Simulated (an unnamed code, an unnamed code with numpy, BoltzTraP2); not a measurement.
# AlN: band edges, effective masses and transport, part 2 of 3

Aim: where do the bands of AlN have their extrema, how heavy are electrons and holes, and what Seebeck coefficient follows?

unnamed code; DFT LDA, scalar-relativistic, plane waves, PAW.

So far, gap on the ground-state mesh (eV): step 2 (a first look on a coarse mesh) 3.28; step 3 (relaxing cell and atoms, k-mesh 9×9×6) 3.62. The relaxed cell has a = 3.276, c = 4.102 Å (conventional setting).

### Step 6. Bands over the whole zone

A mesh of 24×24×14 points at fixed density shows where the extrema lie and feeds the interpolation.

Contents of input.yaml:

```yaml
crystal:
  lattice:
    - [3.2756591287, 0.0, 0.0]
    - [-1.6378295644, 2.8368040196, 0.0]
    - [0.0, 0.0, 4.1018058458]
  atoms:
    - { symbol: Al, position: [0.3333333333, 0.6666666667, 0.75] }
    - { symbol: Al, position: [0.6666666667, 0.3333333333, 0.25] }
    - { symbol: "N", position: [0.3333333333, 0.6666666667, 0.25] }
    - { symbol: "N", position: [0.6666666667, 0.3333333333, 0.75] }
kpoints:
  mp_grid: { grid: [9, 9, 6] }
  band_path:
    path:
      - [[0.0, 0.0, 0.0], [0.5, 0.0, 0.0], [0.33333333, 0.33333333, 0.0], [0.0, 0.0, 0.0], [0.0, 0.0, 0.5], [0.5, 0.0, 0.5], [0.33333333, 0.33333333, 0.5], [0.0, 0.0, 0.5]]
      - [[0.5, 0.0, 0.5], [0.5, 0.0, 0.0]]
      - [[0.33333333, 0.33333333, 0.5], [0.33333333, 0.33333333, 0.0]]
    npoints: 8
hamiltonian:
  xc: lda
scf:
  occupations: { method: gaussian, width: 0.01 }
  n_extra_bands: 10
output:
  eigenvalues: true
  boltztrap: { nscf_kmesh: [24, 24, 14] }
checkpoint:
  read: start.run
  write: ck
  compress: false
  write_wavefunctions: false
  write_every: 100000
```

Started as:

```sh
> dft run input.yaml --threads 2 --pin off --max-ram 5120MiB --backend cpu --events-out ev --progress --plain --runs-dir out
```

Numbers of over 12 decimals in the logs are rounded to 6 here.

The log of the run:

```text
[...]
Crystal: 4 atoms, lattice volume = 38.116 Å³
Basis set: ecut = 420 eV, 745 PW (Γ)
Bands: 18, of which v1, the nominal top of the filled ones, is band 8 counted from 1 (7 counted from 0)
Symmetry: 24 space group operations
[...]
k-points: 48 of 486
[...]
SCF iter   1: F=—  HF=-1779.353762 eV  |F-HF|=—  |Δ(HF+E_count)|=         —  Δρ=4.09e-8  dr2=3.15e-13  ethr=6.73e-9  ⟨swp⟩=3.1  Hψ=7488  notcnv=0
eigensolver tolerance schedule: the retry pair's looser diagonalisation over-reported the residual by 3425639.83 of it (diagonalisation noise at an unbounded share of the residual, at the tolerance the schedule requests for it); recorded, not acted on — ethr = c·dr2/N_el stays at c = 1.0e-1
[...]
SCF iter   6: F=-1779.353762 eV  HF=-1779.353762 eV  |F-HF|=1.14e-12  |Δ(HF+E_count)|=  2.27e-13  Δρ=1.10e-10  dr2=1.22e-18  ethr=1.00e-12  ⟨swp⟩=1.0  Hψ=1920  notcnv=0
SCF 1 converged in 6 iterations: F = -1779.353762 eV  dr2 = 1.22e-18
[...]
NSCF: frozen V_eff on 75 k-points
[...]
SCF converged after 6 iterations
Free energy (F): -1779.353762 eV
[...]
Internal energy: -1779.353762 eV  (E = F + TS)
E sigma→0 (E₀):  -1779.353762 eV
Fermi energy:    11.007226 eV
[...]
--- Band table (eV; the first three rows and the last of 48) ---
  k-point 0: bands = [... 4 lower, 5.8091, 7.5624, 7.5624, 9.1983, 12.8161, 13.7988, 17.4722, 17.4722, ... 6 higher]
  k-point 1: bands = [... 4 lower, 5.9152, 7.4365, 7.4365, 8.5034, 13.3628, 14.1118, 17.2648, 17.2648, ... 6 higher]
  k-point 2: bands = [... 4 lower, 6.2135, 7.0698, 7.0940, 7.0940, 14.3580, 14.8205, 17.1827, 17.1827, ... 6 higher]
  k-point 47: bands = [... 4 lower, 3.8777, 3.8777, 8.3865, 8.3865, 16.0784, 16.0784, 17.6143, 17.6143, ... 6 higher]
```

Elapsed: 4.9 s, on 2 threads of Arm Neoverse V2, shared host; peak memory 0.37 GiB; 9.5 s of CPU time.

The electronic bands at the labelled points (eV, zero at the Fermi level of the run; v1 is the highest filled band, c1 the lowest empty one):

```tsv
point	v4	v3	v2	v1	c1	c2	c3	c4
Γ	-5.20	-3.44	-3.44	-1.81	1.81	2.79	6.46	6.46
M	-6.45	-6.10	-4.82	-3.22	2.05	5.43	5.67	7.32
K	-6.33	-5.71	-5.71	-4.32	3.28	4.29	7.32	7.32
Γ	-5.20	-3.44	-3.44	-1.81	1.81	2.79	6.46	6.46
A	-4.37	-4.37	-4.37	-4.37	4.06	4.06	6.63	6.63
L	-5.15	-5.15	-3.60	-3.60	3.34	3.34	7.83	7.83
H	-7.13	-7.13	-2.62	-2.62	5.07	5.07	6.61	6.61
A	-4.37	-4.37	-4.37	-4.37	4.06	4.06	6.63	6.63
jump to L	-5.15	-5.15	-3.60	-3.60	3.34	3.34	7.83	7.83
M	-6.45	-6.10	-4.82	-3.22	2.05	5.43	5.67	7.32
jump to H	-7.13	-7.13	-2.62	-2.62	5.07	5.07	6.61	6.61
K	-6.33	-5.71	-5.71	-4.32	3.28	4.29	7.32	7.32
```

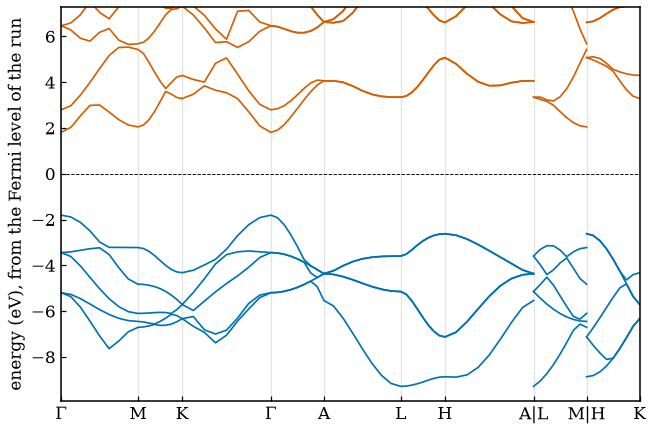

Electronic bands along the path; lines of filled and empty bands in two colours.

The path shows a direct gap of 3.62 eV (valence top at Γ, conduction bottom at Γ).

### Step 7. Curvature at the band edges

The curvature is taken from levels at small steps around each extremum, in 13 directions and at two step lengths.

input.yaml, the sections that differ from step 6:

```yaml
kpoints:
  mp_grid: { grid: [9, 9, 6] }
output:
  eigenvalues: true
  eigenstates:
    kpoints:
      - [0.0, 0.0, 0.0]
      - [0.004170699, -0.002085349, 0.0]
      - [0.0, 0.003611931, 0.0]
      - [0.0, 0.0, 0.005222581]
      - [0.002949129, 0.001079456, 0.0]
      - [0.002949129, -0.004028586, 0.0]
      - [0.002949129, -0.001474565, 0.003692923]
      - [0.002949129, -0.001474565, -0.003692923]
      [... 151 more points cut here ...]
# crystal, hamiltonian, scf, checkpoint: as in step 6
```

The log of the run:

```text
[...]
Crystal: 4 atoms, lattice volume = 38.116 Å³
Basis set: ecut = 420 eV, 745 PW (Γ)
Bands: 18, of which v1, the nominal top of the filled ones, is band 8 counted from 1 (7 counted from 0)
Symmetry: 24 space group operations
[...]
k-points: 48 of 486
[...]
SCF iter   6: F=-1779.353762 eV  HF=-1779.353762 eV  |F-HF|=1.14e-12  |Δ(HF+E_count)|=  2.27e-13  Δρ=1.10e-10  dr2=1.22e-18  ethr=1.00e-12  ⟨swp⟩=1.0  Hψ=1920  notcnv=0
SCF 1 converged in 6 iterations: F = -1779.353762 eV  dr2 = 1.22e-18
[...]
SCF converged after 6 iterations
Free energy (F): -1779.353762 eV
[...]
Internal energy: -1779.353762 eV  (E = F + TS)
E sigma→0 (E₀):  -1779.353762 eV
Fermi energy:    11.007226 eV
[...]
--- Band table (eV; the first three rows and the last of 48) ---
  k-point 0: bands = [... 4 lower, 5.8091, 7.5624, 7.5624, 9.1983, 12.8161, 13.7988, 17.4722, 17.4722, ... 6 higher]
  k-point 1: bands = [... 4 lower, 5.9152, 7.4365, 7.4365, 8.5034, 13.3628, 14.1118, 17.2648, 17.2648, ... 6 higher]
  k-point 2: bands = [... 4 lower, 6.2135, 7.0698, 7.0940, 7.0940, 14.3580, 14.8205, 17.1827, 17.1827, ... 6 higher]
  k-point 47: bands = [... 4 lower, 3.8777, 3.8777, 8.3865, 8.3865, 16.0784, 16.0784, 17.6143, 17.6143, ... 6 higher]
```

Wall time 2.2 s (2 threads); peak memory 0.28 GiB; 4.1 s of CPU time.

Numbers from this step:

```yaml
gap: 3.618 eV
least_direct_gap_at_the_extrema: 3.618 eV
```

Principal masses from central differences at 0.008 and 0.03 1/Å; none where several bands meet, where no mass tensor could be fitted or where the gap at the point is too small for a parabola. Band extrema:

```tsv
band	point	k1	k2	k3	valleys in the zone	degeneracy	E - E_VBM (eV)	direct gap there (eV)	m1 (m_e)	m2 (m_e)	m3 (m_e)	DOS mass of one valley (m_e)	conductivity mass (m_e)	non-parabolicity (1/eV)
conduction	Γ	0	0	0	1	1	3.618	3.618	0.323	0.323	0.375	0.34	0.339	-
conduction	M	0	-0.5	0	3	1	3.855	5.27	0.297	0.731	0.881	0.576	0.511	-
valence	Γ	0	0	0	1	1	0	3.618	0.305	0.901	0.901	0.628	0.546	-
```

Cartesian directions of the cell. Directional masses, by row:

```tsv
band	point	branch from the edge	offset from the edge (eV)	m along 100 (m_e)	m along 010 (m_e)	m along 001 (m_e)	m along 110 (m_e)	m along 101 (m_e)	m along 011 (m_e)	m along 111 (m_e)
conduction	Γ	1	0	0.323	0.323	0.375	0.323	0.347	0.347	0.339
conduction	M	1	0	0.297	0.881	0.731	0.444	0.423	0.799	0.511
valence	Γ	1	0	0.901	0.901	0.305	0.901	0.456	0.456	0.546
```

Band alignment, in eV, zero at the valence-band maximum:

```tsv
	energy (eV)
conduction Γ	3.62
conduction M	3.85
valence Γ	0.00
```

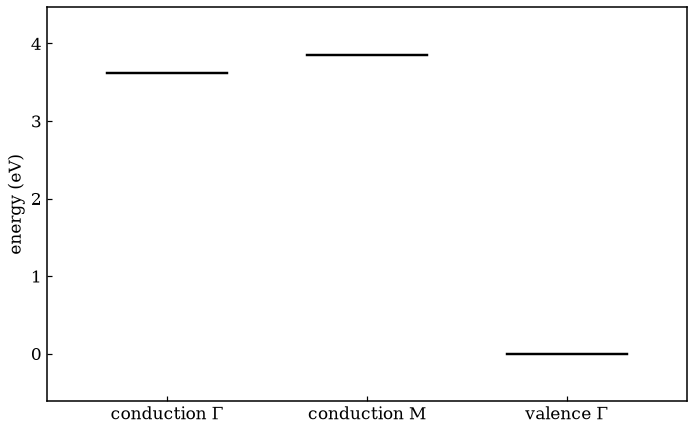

Band alignment.

The refined gap is 3.618 eV, within a few meV of the value on the ground-state mesh.

### Step 8. Transport from the interpolated bands

Boltzmann transport with one relaxation time: doping only moves the chemical potential, and τ drops out of the Seebeck and Hall coefficients.

This step: DFT LDA, scalar-relativistic, plane waves, PAW (unnamed code with numpy post-processing).

This step gave:

```
hole density-of-states mass at 300 K     : 0.644 m_e, all valleys
electron density-of-states mass at 300 K : 0.344 m_e, all valleys; rough where light
gap used                                 : 3.618 eV
```

Rigid bands, constant relaxation time; rows that the mesh does not resolve are left out; y agrees with x. Transport, by row, the first 40 of 48 rows:

```tsv
T (K)	doping (cm^-3, + holes)	mu - E_VBM (eV)	S x (uV/K)	S z (uV/K)	sigma/tau x (1/(Ω m s))	sigma/tau z (1/(Ω m s))	kappa_e/tau x (W/(m K s))	kappa_e/tau z (W/(m K s))	S² sigma/tau x (W/(m K² s))	S² sigma/tau z (W/(m K² s))	R_H, B along z (cm³/C)	Lorenz number (1e-8 V²/K²)	conductivity mass (m_e)	minority/majority carriers	mean S with tau ~ 1/DOS (uV/K)
300	-1.00e21	4.069	-39.9	-36.7	6.04e19	4.04e19	4.32e14	2.89e14	9.63e10	5.44e10	-0.00527	2.38	0.524	5.70e-71	-19.9
300	-3.00e20	3.919	-69.8	-62.8	2.00e19	1.48e19	1.49e14	1.09e14	9.74e10	5.82e10	-0.0192	2.48	0.463	6.30e-68	-0.1
300	-1.00e20	3.818	-70.8	-64.9	7.44e18	6.05e18	6.23e13	4.86e13	3.73e10	2.55e10	-0.062	2.76	0.404	9.40e-66	0.3
300	-3.00e19	3.711	-104.1	-101.5	2.39e18	2.03e18	1.62e13	1.34e13	2.59e10	2.09e10	-0.208	2.24	0.372	2.00e-63	-66.3
300	-1.00e19	3.652	-173.3	-171.8	8.18e17	7.01e17	5.01e12	4.20e12	2.46e10	2.07e10	-0.624	2.03	0.362	5.80e-62	-129.3
300	-3.00e18	3.609	-266.2	-265	2.48e17	2.14e17	1.45e12	1.22e12	1.76e10	1.50e10	-2.08	1.93	0.357	1.00e-60	-217.8
300	-1.00e18	3.578	-357.5	-356.4	8.32e16	7.16e16	4.76e11	4.02e11	1.06e10	9.09e9	-6.24	1.9	0.355	1.00e-59	-307.4
300	-1.00e17	3.517	-554.4	-553.3	8.34e15	7.17e15	4.73e10	4.00e10	2.56e9	2.20e9	-62.4	1.88	0.354	1.10e-57	-503.5
300	1.00e17	0.1257	638.1	631.3	2.97e15	8.39e15	1.67e10	4.47e10	1.21e9	3.35e9	62.6	1.81	0.59	1.10e-57	583
300	1.00e18	0.0656	440.2	433.5	2.97e16	8.38e16	1.67e11	4.48e11	5.75e9	1.58e10	6.26	1.82	0.59	1.10e-59	385.6
300	3.00e18	0.0359	346.8	340.1	8.90e16	2.51e17	5.03e11	1.35e12	1.07e10	2.90e10	2.09	1.83	0.592	1.10e-60	293.1
300	1.00e19	1.00e-4	247.2	240.5	2.96e17	8.27e17	1.71e12	4.55e12	1.81e10	4.79e10	0.626	1.87	0.596	8.50e-62	196.4
300	3.00e19	-0.0409	163.3	156.7	8.82e17	2.42e18	5.32e12	1.40e13	2.35e10	5.93e10	0.209	1.97	0.607	5.80e-63	118
300	1.00e20	-0.1115	89.6	83.3	2.86e18	7.44e18	1.89e13	4.79e13	2.30e10	5.16e10	0.0629	2.17	0.642	1.10e-64	52.7
300	3.00e20	-0.227	49.3	41.8	8.03e18	1.89e19	5.72e13	1.31e14	1.95e10	3.30e10	0.0212	2.34	0.725	4.30e-67	19.9
300	1.00e21	-0.4492	27.4	19.3	2.40e19	4.44e19	1.76e14	3.18e14	1.80e10	1.66e10	0.0065	2.41	0.915	2.40e-71	4.1
600	-1.00e21	4.06	-76.9	-70.2	5.97e19	3.97e19	8.17e14	5.35e14	3.53e11	1.96e11	-0.00525	2.27	0.531	3.10e-36	-33
600	-3.00e20	3.896	-123.7	-112.6	1.96e19	1.43e19	2.94e14	2.10e14	3.00e11	1.81e11	-0.019	2.49	0.474	2.40e-34	-8.3
600	-1.00e20	3.783	-153.6	-141	7.13e18	5.60e18	1.24e14	9.16e13	1.68e11	1.11e11	-0.0606	2.85	0.426	6.50e-33	-38.4
600	-3.00e19	3.678	-206.7	-196.8	2.27e18	1.86e18	3.80e13	2.86e13	9.72e10	7.22e10	-0.206	2.72	0.396	1.70e-31	-118
600	-1.00e19	3.603	-283.7	-275.1	7.74e17	6.44e17	1.23e13	9.31e12	6.23e10	4.87e10	-0.622	2.57	0.386	2.10e-30	-201.7
600	-3.00e18	3.534	-381	-372.9	2.34e17	1.96e17	3.62e12	2.75e12	3.40e10	2.72e10	-2.07	2.51	0.382	2.70e-29	-300.8
600	-1.00e18	3.475	-473.8	-465.9	7.83e16	6.54e16	1.20e12	9.14e11	1.76e10	1.42e10	-6.22	2.49	0.381	2.50e-28	-394
600	-1.00e17	3.356	-671.3	-663.5	7.84e15	6.56e15	1.20e11	9.12e10	3.53e9	2.89e9	-62.2	2.48	0.38	2.50e-26	-591.8
600	1.00e17	0.3084	732.6	721.2	2.86e15	7.55e15	3.28e10	7.77e10	1.54e9	3.93e9	63	1.8	0.637	2.50e-26	672
600	1.00e18	0.1889	534.4	523	2.86e16	7.54e16	3.28e11	7.77e11	8.18e9	2.06e10	6.3	1.8	0.637	2.50e-28	473.8
600	3.00e18	0.1313	440.2	428.8	8.58e16	2.26e17	9.86e11	2.33e12	1.66e10	4.15e10	2.1	1.8	0.638	2.80e-29	379.8
600	1.00e19	0.066	338.1	326.5	2.86e17	7.48e17	3.30e12	7.80e12	3.26e10	7.97e10	0.631	1.82	0.641	2.30e-30	278.3
600	3.00e19	6.00e-4	247.8	236.2	8.51e17	2.20e18	1.01e13	2.35e13	5.23e10	1.23e11	0.21	1.86	0.649	2.20e-31	189.5
600	1.00e20	-0.0898	158.3	146	2.78e18	6.92e18	3.47e13	7.89e13	6.96e10	1.48e11	0.0633	1.98	0.678	1.20e-32	103.1
600	3.00e20	-0.2146	95.9	81.7	7.91e18	1.80e19	1.07e14	2.27e14	7.28e10	1.21e11	0.0213	2.17	0.749	3.40e-34	44.5
600	1.00e21	-0.4396	56.1	40.3	2.38e19	4.32e19	3.49e14	6.21e14	7.48e10	7.01e10	0.0065	2.42	0.931	1.30e-36	8.8
900	-1.00e21	4.042	-109.1	-98.9	5.85e19	3.84e19	1.17e15	7.31e14	6.97e11	3.75e11	-0.00524	2.19	0.544	1.80e-24	-40
900	-3.00e20	3.862	-169	-155.1	1.91e19	1.36e19	4.16e14	2.84e14	5.45e11	3.26e11	-0.0188	2.4	0.491	6.00e-23	-38.1
900	-1.00e20	3.734	-223.4	-207.1	6.77e18	5.09e18	1.67e14	1.18e14	3.38e11	2.18e11	-0.0591	2.7	0.454	9.40e-22	-85.4
900	-3.00e19	3.615	-298.9	-282.5	2.12e18	1.64e18	5.47e13	3.89e13	1.89e11	1.31e11	-0.201	2.8	0.432	1.40e-20	-170.3
900	-1.00e19	3.521	-383	-366.9	7.16e17	5.63e17	1.86e13	1.33e13	1.05e11	7.58e10	-0.608	2.81	0.424	1.50e-19	-258.5
900	-3.00e18	3.424	-482.7	-466.8	2.16e17	1.71e17	5.63e12	4.01e12	5.03e10	3.72e10	-2.03	2.81	0.421	1.70e-18	-359.9
900	-1.00e18	3.338	-576.2	-560.3	7.21e16	5.70e16	1.88e12	1.34e12	2.39e10	1.79e10	-6.1	2.81	0.42	1.60e-17	-453.8
900	-1.00e17	3.159	-774.1	-758.2	7.22e15	5.71e15	1.88e11	1.34e11	4.33e9	3.28e9	-61	2.81	0.42	1.60e-15	-651.9
```

Mean of the diagonal. Seebeck coefficient against p-type doping:

```tsv
p-type doping (cm^-3)	300 K (μV/K)	600 K (μV/K)	900 K (μV/K)
1.0e17	636	729	787
1.0e18	438	531	589
3.0e18	345	436	494
1.0e19	245	334	392
3.0e19	161	244	300
1.0e20	87.5	154	205
3.0e20	46.8	91.2	132
1.0e21	24.7	50.8	82.8
```

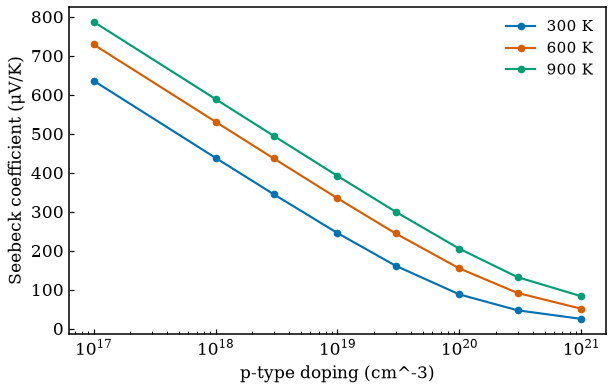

Seebeck coefficient, plotted against p-type doping.

The density of states has structure finer than the step of the table below, so its rows give means over 0.5 eV, whole bins alone (the curve runs from -1.5 to 5.1 eV). Peaks (eV: height): -0.94: 2.25, 4.82: 1.85.

The density of states by energy, zero at the valence-band maximum; means over each step:

```tsv
energy (eV)	density of states (states/eV/cell)
-1.0	1.78
-0.5	0.206
0.0	0.0264
0.5	0
1.0	0
1.5	0
2.0	0
2.5	0
3.0	0
3.5	0.00373
4.0	0.174
4.5	0.678
```

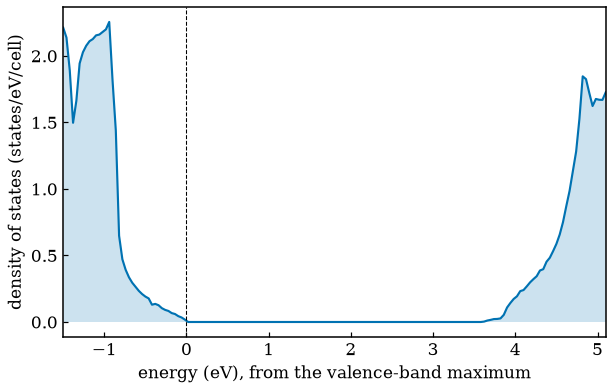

Density of states, plotted against energy.

Settings: bands on 24×24×14 points, 3021 star functions (5 a point), sums on 132×132×90; no shift of the gap.

The thermal density-of-states mass of electrons, 0.34 mₑ, agrees with 0.34 mₑ from the curvature and the valley count.

(Part 2 of 3 ends here.)

[Launcher and loader lines and one remark on files are left out of these logs.]

[Logs are printed without paths, hosts, clocks, repeated set-up lines and the standing remarks that a program may print on its own settings, such as how far it seeks lower states.]

[Hosts, paths, dates, database ids (printed as entryN), source tags and the programs' standing remarks are cut or masked in the printed files.]
